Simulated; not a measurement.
# Single-point calculation of PtTeSe

PtTeSe (12 atoms in the cell), computed with DFT PBE+D3(BJ), scalar-relativistic, plane waves, PAW, no spin polarisation.

The structure derives from a Materials Project entry. It belongs to a series of runs on one base structure; here: the host in the larger cell, on the changed cell's mesh.

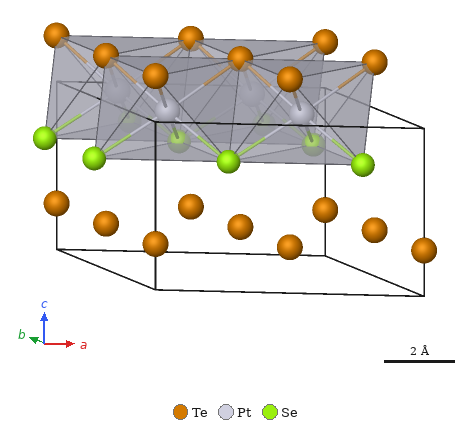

*The input geometry (polyhedral view of the cell of the calculation, seen slightly off an axis; polyhedra are completed across the faces of the cell). An atom can appear more than once, as a periodic image.*

**Summary**

- outcome: converged
- space group (tolerance 0.01 Å): P3m1 (156)
- electrons treated: 200
- free energy: −99898.8741 eV
- Fermi energy: 13.923 eV
- gap on the k-point mesh: none (metallic)
- pressure: −0.09 GPa
- largest force (length of the vector): 0.005 eV/Å
- hardware: 2 threads of AMD EPYC (Zen 4), 16 GiB of memory available, shared host
- wall time: 22 s (CPU time 43 s)
- peak memory: 1.2 GiB

Spin–orbit coupling is left out, which matters for Pt.

**Input file**
```yaml
crystal:
  lattice:
    - [7.8480514216, 0.0, 0.0]
    - [-3.9240257108, 6.7966119013, 0.0]
    - [0.0, 0.0, 4.9134776511]
  atoms:
    - { symbol: Te, position: [0.0, 0.5, 0.273336261] }
    - { symbol: Te, position: [0.0, 0.0, 0.273336261] }
    - { symbol: Te, position: [0.5, 0.5, 0.273336261] }
    - { symbol: Te, position: [0.5, 0.0, 0.273336261] }
    - { symbol: Pt, position: [0.1666666667, 0.3333333333, 0.9907170159] }
    - { symbol: Pt, position: [0.1666666667, 0.8333333333, 0.9907170159] }
    - { symbol: Pt, position: [0.6666666667, 0.3333333333, 0.9907170159] }
    - { symbol: Pt, position: [0.6666666667, 0.8333333333, 0.9907170159] }
    - { symbol: Se, position: [0.3333333333, 0.1666666667, 0.7359457231] }
    - { symbol: Se, position: [0.3333333333, 0.6666666667, 0.7359457231] }
    - { symbol: Se, position: [0.8333333333, 0.1666666667, 0.7359457231] }
    - { symbol: Se, position: [0.8333333333, 0.6666666667, 0.7359457231] }
basis:
  ecutwfc: 420
kpoints:
  mp_grid: { grid: [6, 6, 6] }
hamiltonian:
  xc: pbe
  dispersion: d3bj
scf:
  occupations: { method: gaussian, width: 0.1 }
output:
  forces: true
  stress: true
  eigenvalues: true
```

Run as:
```bash
dft run input.yaml --threads 2 --pin off --max-ram 5120MiB --backend cpu --events-out ev --progress --plain --runs-dir out
```

**The program's output**
```
Engine: dft, x86_64-unknown-linux-gnu
Pseudopotentials: kind: paw
Pseudopotential: Te, paw, valence charge 16, recommended cutoff 420 eV (normal), Te.paw
Pseudopotential: Pt, paw, valence charge 18, recommended cutoff 420 eV (normal), Pt.paw
Pseudopotential: Se, paw, valence charge 16, recommended cutoff 420 eV (normal), Se.paw
Functional definition: PBE
  parameter kappa = 0.804
  parameter beta = 0.06672455060314922
  exchange = pbe_x(kappa = kappa, mu = beta*pi^2/3)
  correlation = pbe_c(beta = beta)
Crystal: 12 atoms, lattice volume = 262.086 Å³
Basis set: ecut = 420 eV, 5111 PW (Γ), exchange–correlation on 108×108×72 points (8 copies of the dense FFT grid, shifted against one another)
Bands: 120, of which v1, the nominal top of the filled ones, is band 100 counted from 1 (99 counted from 0)
Symmetry: 24 space group operations
Space group: P3m1 (ITA 156), of the structure as read, at distance tolerance 6.4e-5 Å
k-points: 34 of 216 (time reversal used)
Non-local potential: Te, projectors of the file, l = 0: 2, l = 1: 2, l = 2: 2, l = 3: 2
Non-local potential: Pt, projectors of the file, l = 0: 3, l = 1: 2, l = 2: 2, l = 3: 1
Non-local potential: Se, projectors of the file, l = 0: 2, l = 1: 2, l = 2: 3, l = 3: 1
PAW form: soft (Blöchl's): semilocal exchange-correlation on the pseudo side does not see the compensation charge
PAW one-centre angular grid: Te, 590 points (default); XC on 64 Gauss nodes
PAW one-centre angular grid: Pt, 590 points (default); XC on 64 Gauss nodes
PAW one-centre angular grid: Se, 590 points (default); XC on 64 Gauss nodes
Initial density: superposition of atomic densities (neutral atoms: chi_scale 0, normalization atom), corrected by the library's trained network
Initial wavefunctions: pseudopotential atomic-orbital guess
Functional: x = pbe(κ = 0.804, μ = 0.2195149727645171), c = pbe(β = 0.06672455060314922)
SCF iter   1: F=—  HF=-99898.876341 eV  |F-HF|=—  |Δ(HF+E_count)|=         —  Δρ=3.43e-3  dr2=3.34e-2  ethr=1.77e-3  ⟨swp⟩=5.6  Hψ=14458  notcnv=0  defer=112
preconditioner: auto → LDOS  [metal: Δε(μ)=0.039 eV  Ē_g=9.437 eV  σ=0.100 eV  W_gap=0.21  n_scr=70 (ndim 8)  ℏωp=21.5 eV  f_vac=0.012  D(μ)=3.29/eV (n_scr^D=8)  β→1.0]
SCF iter   2: F=—  HF=-99898.877531 eV  |F-HF|=—  |Δ(HF+E_count)|=   1.19e-3  Δρ=2.10e-3  dr2=1.57e-2  ethr=1.67e-5  ⟨swp⟩=2.0  Hψ=7968  notcnv=0  defer=151
SCF iter   3: F=—  HF=-99898.873807 eV  |F-HF|=—  |Δ(HF+E_count)|=   3.72e-3  Δρ=3.20e-4  dr2=3.02e-4  ethr=7.87e-6  ⟨swp⟩=3.0  Hψ=7184  notcnv=0  defer=151
SCF iter   4: F=—  HF=-99898.873784 eV  |F-HF|=—  |Δ(HF+E_count)|=   2.30e-5  Δρ=8.64e-5  dr2=2.40e-5  ethr=1.51e-7  ⟨swp⟩=2.0  Hψ=5857  notcnv=0  defer=151
SCF iter   5: F=—  HF=-99898.874061 eV  |F-HF|=—  |Δ(HF+E_count)|=   2.76e-4  Δρ=1.84e-5  dr2=6.01e-7  ethr=1.20e-8  ⟨swp⟩=2.0  Hψ=5856  notcnv=0  defer=151
SCF iter   6: F=-99898.874062 eV  HF=-99898.874062 eV  |F-HF|=4.46e-8  |Δ(HF+E_count)|=   1.00e-6  Δρ=4.14e-6  dr2=3.14e-8  ethr=5.00e-11  ⟨swp⟩=11.8  Hψ=19552  notcnv=0
SCF 1 converged in 6 iterations: F = -99898.874062 eV  dr2 = 3.14e-8
  greatest PAW one-centre occupation: 1.000 electrons in one spin orbital (limit 2), on the Pt atom at site 7 (counted from 0), in its partial waves of l = 0
```

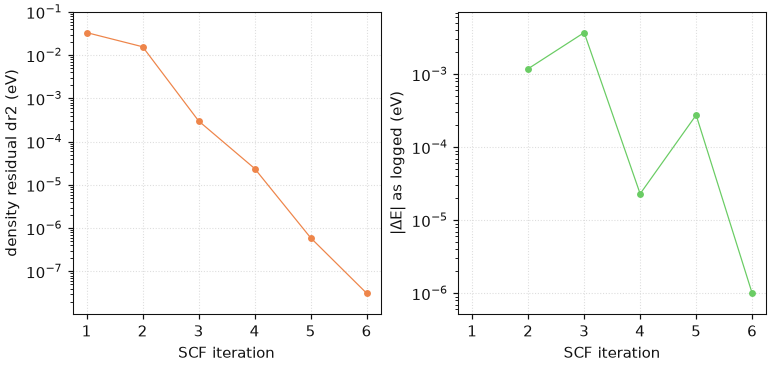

*Convergence of the self-consistent field: density residual dr2 and size of the energy change against the SCF iteration.*

The residual falls at every step.

```
SCF converged after 6 iterations
Free energy (F): -99898.874062 eV
Harris-Foulkes:  -99898.874062 eV  (|F-HF|=4.46e-8)
Internal energy: -99898.857655 eV  (E = F + TS)
E sigma→0 (E₀):  -99898.865858 eV
Entropy (-TS):   -0.016407 eV (-1.367 meV/atom)
Fermi energy:    13.923098 eV
--- Per-component energies (eV) ---
  E_band       = -3215.686288
  E_kinetic    = 3753.070285
  E_local      = -21549.165223  (includes V_loc(G=0)·N_el)
  E_nonlocal   = -2822.481216
  E_hartree    = 10618.173664
  E_xc         = -1965.501320
  E_vxc        = -2026.855143  (∫ρ·V_xc dr)
  E_paw        = -64114.985556  (= ΣΔE_a)
  E_vpaw       = -1806.599494  (= ΣTr[D̂ρ^β])
  E_aug_tail   = -0.002247  (compensation charges beyond the density's cutoff)
  E_ewald      = -23811.586233
  E_disp       = -6.379809  (pairwise vdW)
  E_smearing   = -0.016407  (= −TS)
  E_closure    = -0.000000  (closes the sum)
  Σ components = -99898.874062   (vs F -99898.874062, Δ=0.00e0)
--- Forces (eV/Å), atoms counted from 1 ---
  atom   1  Te    -0.00000000    -0.00000000    -0.00041830
  atom   2  Te    -0.00000000    -0.00000000    -0.00041830
  atom   3  Te     0.00000000    -0.00000000    -0.00041830
  atom   4  Te     0.00000000    -0.00000000    -0.00041830
  atom   5  Pt    -0.00000000    -0.00000000     0.00522315
  atom   6  Pt    -0.00000000    -0.00000000     0.00522315
  atom   7  Pt    -0.00000000    -0.00000000     0.00522315
  atom   8  Pt    -0.00000000    -0.00000000     0.00522315
  atom   9  Se     0.00000000    -0.00000000    -0.00478547
  atom  10  Se    -0.00000000    -0.00000000    -0.00478547
  atom  11  Se     0.00000000    -0.00000000    -0.00478547
  atom  12  Se     0.00000000    -0.00000000    -0.00478547
  max |Σ_I F_I| component: 7.75e-5 eV/Å
--- Stress (GPa, compression-positive) ---
       -0.091089      -0.000000       0.000000
       -0.000000      -0.091089       0.000000
       -0.000000       0.000000      -0.083879
  P = ⅓ Tr σ = -0.0887 GPa (-0.887 kbar)
--- Band table (eV; the first three rows and the last of 34) ---
  k-point 0: bands = ["-85.1856", "-85.1855", "-85.1855", "-85.1855", "-39.4453", "-39.4453", "-39.4453", "-39.4420", "-39.4420", "-39.4420", "-39.4406", "-39.4406", "-39.3607", "-39.3603", "-39.3603", "-39.3603", "-34.4918", "-34.4918", "-34.4918", "-34.4915", "-34.4915", "-34.4914", "-34.4914", "-34.4914", "-34.4910", "-34.4910", "-34.4910", "-34.4910", "-34.4879", "-34.4879", "-34.4879", "-34.4878", "-34.4878", "-34.4876", "-34.4876", "-34.4876", "-23.7104", "-23.7104", "-23.7104", "-23.7101", "-23.7101", "-23.7057", "-23.7057", "-23.7057", "-23.6984", "-23.6984", "-23.6984", "-23.6970", "-23.6970", "-23.6964", "-23.6964", "-23.6964", "-23.6929", "-23.6900", "-23.6900", "-23.6900", "-1.0453", "0.2877", "0.2877", "0.2877", "1.9406", "1.9406", "1.9406", "2.5782", "7.0719", "7.1208", "7.1208", "7.1208", "8.0734", "8.0734", "8.7952", "8.7952", "8.7952", "9.0711", "9.0711", "9.0711", "10.1555", "10.1555", "10.1555", "10.2570", "10.2570", "10.2724", "10.2724", "10.2724", "10.4136", "10.4136", "10.4136", "10.6503", "10.6503", "10.6503", "10.8196", "10.8196", "10.8196", "11.1208", "11.1208", "11.1208", "11.4152", "13.1756", "13.1756", "14.2306", "14.2306", "14.2306", "14.9215", "14.9215", "15.1693", "16.5625", "16.5625", "16.5625", "16.6481", "18.3987", "18.4406", "18.4406", "18.4406", "19.8396", "19.8396", "19.8396", "20.1251", "20.1251", "20.1251", "20.4542"]
  k-point 1: bands = ["-85.1856", "-85.1855", "-85.1855", "-85.1855", "-39.4453", "-39.4453", "-39.4453", "-39.4419", "-39.4419", "-39.4419", "-39.4406", "-39.4406", "-39.3607", "-39.3604", "-39.3604", "-39.3604", "-34.4918", "-34.4918", "-34.4918", "-34.4915", "-34.4915", "-34.4914", "-34.4914", "-34.4914", "-34.4910", "-34.4910", "-34.4910", "-34.4910", "-34.4878", "-34.4878", "-34.4878", "-34.4878", "-34.4878", "-34.4876", "-34.4876", "-34.4876", "-23.7103", "-23.7103", "-23.7103", "-23.7101", "-23.7101", "-23.7057", "-23.7057", "-23.7057", "-23.6984", "-23.6984", "-23.6984", "-23.6970", "-23.6970", "-23.6964", "-23.6964", "-23.6964", "-23.6928", "-23.6900", "-23.6900", "-23.6900", "-0.9186", "0.3053", "0.3053", "0.3053", "1.9843", "1.9843", "1.9843", "2.1830", "7.0069", "7.0069", "7.0069", "7.5857", "8.1039", "8.1039", "8.6326", "8.6326", "8.6326", "8.6626", "8.6626", "8.6626", "10.0890", "10.0890", "10.0890", "10.2409", "10.2409", "10.4565", "10.4565", "10.4565", "10.4941", "10.4941", "10.4941", "10.7219", "10.7219", "10.7219", "10.7591", "10.7591", "10.7591", "11.4202", "11.6326", "11.6326", "11.6326", "12.9255", "12.9255", "14.3675", "14.8330", "14.8330", "14.8330", "15.2814", "15.2814", "15.9364", "15.9364", "15.9364", "17.0682", "18.0635", "18.0635", "18.0635", "18.7623", "18.7623", "18.7623", "18.9541", "20.3836", "20.3836", "21.2685", "21.2685"]
  k-point 2: bands = ["-85.1856", "-85.1855", "-85.1855", "-85.1855", "-39.4453", "-39.4453", "-39.4453", "-39.4419", "-39.4419", "-39.4419", "-39.4406", "-39.4406", "-39.3607", "-39.3604", "-39.3604", "-39.3604", "-34.4918", "-34.4918", "-34.4918", "-34.4915", "-34.4915", "-34.4914", "-34.4914", "-34.4914", "-34.4910", "-34.4910", "-34.4910", "-34.4910", "-34.4878", "-34.4878", "-34.4878", "-34.4878", "-34.4878", "-34.4876", "-34.4876", "-34.4876", "-23.7103", "-23.7103", "-23.7103", "-23.7101", "-23.7101", "-23.7057", "-23.7057", "-23.7057", "-23.6985", "-23.6985", "-23.6985", "-23.6970", "-23.6970", "-23.6964", "-23.6964", "-23.6964", "-23.6927", "-23.6899", "-23.6899", "-23.6899", "-0.5791", "0.3411", "0.3411", "0.3411", "1.4178", "2.0764", "2.0764", "2.0764", "6.7581", "6.7581", "6.7581", "8.1279", "8.1279", "8.1279", "8.1670", "8.1670", "8.4674", "8.4674", "8.4674", "8.6660", "9.6903", "9.6903", "9.6903", "10.2134", "10.2134", "10.5932", "10.5932", "10.5932", "10.6052", "10.6052", "10.6052", "10.8244", "10.8244", "10.8244", "11.2254", "11.2254", "11.2254", "11.3927", "12.5412", "12.5412", "12.5719", "12.5719", "12.5719", "13.0801", "14.8877", "14.8877", "14.8877", "15.5311", "15.5311", "15.5311", "15.9537", "15.9537", "17.7030", "17.7030", "17.7030", "17.9582", "18.7347", "18.7347", "18.7347", "19.8437", "19.9710", "19.9710", "22.3550", "22.4813"]
  k-point 33: bands = ["-85.1856", "-85.1856", "-85.1856", "-85.1855", "-39.4440", "-39.4440", "-39.4433", "-39.4433", "-39.4433", "-39.4417", "-39.4417", "-39.4417", "-39.3605", "-39.3605", "-39.3605", "-39.3604", "-34.4918", "-34.4917", "-34.4917", "-34.4917", "-34.4914", "-34.4914", "-34.4914", "-34.4914", "-34.4910", "-34.4910", "-34.4910", "-34.4909", "-34.4878", "-34.4878", "-34.4878", "-34.4878", "-34.4877", "-34.4877", "-34.4877", "-34.4876", "-23.7098", "-23.7098", "-23.7098", "-23.7079", "-23.7076", "-23.7076", "-23.7076", "-23.7074", "-23.6978", "-23.6978", "-23.6978", "-23.6978", "-23.6971", "-23.6968", "-23.6968", "-23.6968", "-23.6910", "-23.6910", "-23.6910", "-23.6898", "0.1173", "0.1173", "0.1173", "0.4693", "1.5608", "1.5608", "1.5608", "2.1943", "7.5564", "7.5564", "7.5564", "7.6140", "7.7966", "7.9150", "7.9150", "7.9150", "8.1549", "8.9328", "8.9328", "8.9328", "9.4204", "9.4204", "9.4204", "9.5044", "9.8716", "9.9614", "10.0304", "10.0304", "10.0304", "10.5783", "10.7471", "10.7471", "10.7471", "11.3355", "11.4377", "12.0816", "12.0816", "12.0816", "12.4640", "12.4640", "12.4640", "12.6910", "12.6910", "12.6910", "14.1333", "14.1333", "14.1333", "15.6136", "15.6136", "15.6136", "16.2061", "16.7537", "18.5741", "18.5741", "18.5741", "19.4020", "19.4020", "19.4020", "19.7645", "20.7491", "21.5050", "21.5050", "21.5050", "21.5231"]
```
